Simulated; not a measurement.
## CH₄BrFGe: single-point calculation

System: CH₄BrFGe, SMILES [CH3][GeH]([F])[Br].
Method: RKS B3LYP5/cc-pVTZ-rifit.

Some settings of this run were made unusual or wrong on purpose. The geometry comes from this level: PBE0-D4/def2-TZVP.

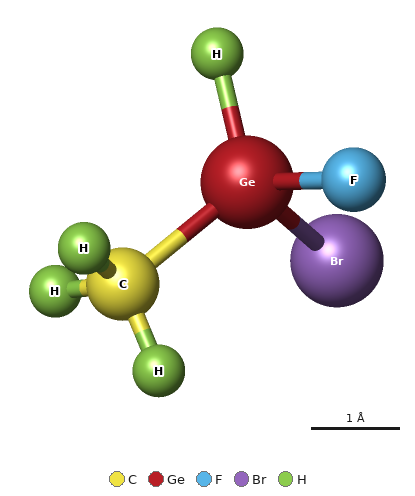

*The input geometry (ball-and-stick view, seen at a tilt). Sticks mark near contacts.*

Bond lengths as drawn: Br–Ge 2.30 Å, C–Ge 1.93 Å, C–H 1.09 Å, F–Ge 1.74 Å and Ge–H 1.53 Å.

**Input**
```yaml
crystal:
  periodic: [false, false, false]
  atoms:
    - {symbol: C, position_ang: [-0.256045, 1.027943, 0.186641]}
    - {symbol: Ge, position_ang: [0.350209, -0.747887, -0.256469]}
    - {symbol: F, position_ang: [1.380086, -1.282622, 1.035338]}
    - {symbol: Br, position_ang: [-1.423982, -2.207138, -0.293951]}
    - {symbol: H, position_ang: [-0.941145, 1.389168, -0.580729]}
    - {symbol: H, position_ang: [-0.772364, 0.999656, 1.145913]}
    - {symbol: H, position_ang: [0.601270, 1.699099, 0.254957]}
    - {symbol: H, position_ang: [1.153970, -0.935220, -1.547499]}
basis:
  gaussian: {orbitals: cc-pVTZ-rifit}
hamiltonian: {xc: {name: B3LYP5}}
output: {forces: true}
```

Launch command:
```bash
dft run in.yaml --threads 4 --pin off --events-out ev --progress --plain --max-ram 10444MiB
```

**The program's output**
```
Functional definition: B3LYP5
  name "B3LYP5"
  cite "Stephens, Devlin, Chabalowski & Frisch, J. Phys. Chem. 98, 11623 (1994) doi:10.1021/j100096a001"
  cite "Becke, Phys. Rev. A 38, 3098 (1988) doi:10.1103/PhysRevA.38.3098"
  cite "Lee, Yang & Parr, Phys. Rev. B 37, 785 (1988) doi:10.1103/PhysRevB.37.785"
  cite "Vosko, Wilk & Nusair, Can. J. Phys. 58, 1200 (1980) doi:10.1139/p80-159"
  parameter a0 = 0.2
  parameter ax = 0.72
  parameter ac = 0.81
  exchange = (1 - a0 - ax)*slater_x + ax*b88_x + a0*exact_x
  correlation = (1 - ac)*vwn5_c + ac*lyp_c
2179 factors; their error is unknown
mean field evaluation 1: about -105940.5744 eV, gradient 3.7e1 eV
mean field evaluation 2: about -105939.3398 eV, gradient 4.4e1 eV
mean field evaluation 4: about -105943.2877 eV, gradient 2.4e0 eV
mean field evaluation 8: about -105943.3005 eV, gradient 3.5e-2 eV
mean field evaluation 16: about -105943.4606 eV, gradient 1.7e-4 eV
mean field -105943.46061290 eV, -3893.3503664673 hartree, gradient 5.0e-5 eV, S^2 0.000000; 0 other end points of the search recorded, 0 dependent functions left out
the calculation of the forces begins
reference -105943.46081931 eV, -3893.3503740525 hartree; 43, 43 occupied and 571, 571 virtual orbitals, 2179 factors
Total energy: -105943.46081931 eV, -3893.3503740525 hartree
Atom 0 at    -0.256045     1.027943     0.186641 Å, force     0.483346    -0.968059    -0.484390 eV/Å
Atom 1 at     0.350209    -0.747887    -0.256469 Å, force     0.460472    -2.350619     3.981317 eV/Å
Atom 2 at     1.380086    -1.282622     1.035338 Å, force    -2.700007     1.459306    -3.167633 eV/Å
Atom 3 at    -1.423982    -2.207138    -0.293951 Å, force     1.649982     1.526245     0.110653 eV/Å
Atom 4 at    -0.941145     1.389168    -0.580729 Å, force     0.183667     0.082146     0.400589 eV/Å
Atom 5 at    -0.772364     0.999656     1.145913 Å, force     0.148255     0.089255    -0.329620 eV/Å
Atom 6 at     0.601270     1.699099     0.254957 Å, force    -0.461122    -0.122780     0.007389 eV/Å
Atom 7 at     1.153970    -0.935220    -1.547499 Å, force     0.235406     0.284507    -0.518305 eV/Å
Dipole moment:     0.175330     0.516115    -0.061293 e Å
```

**Outcome**

| quantity | value |
| --- | --- |
| outcome | converged |
| total energy | −105943.4608 eV |
| SCF solution under orbital rotations | stable |
| largest force (length of the vector) | 4.646 eV/Å |
| dipole moment | 2.63 D |
| hardware | 4 threads of Arm Neoverse V2, 23 GiB of memory available, shared host |
| wall time | 20 s (CPU time 74 s) |
| peak memory | 2.4 GiB |

**Diagnosis**

The input was spoiled on purpose: basis. The program still converged, but the numbers can't be taken as results for the intended system.
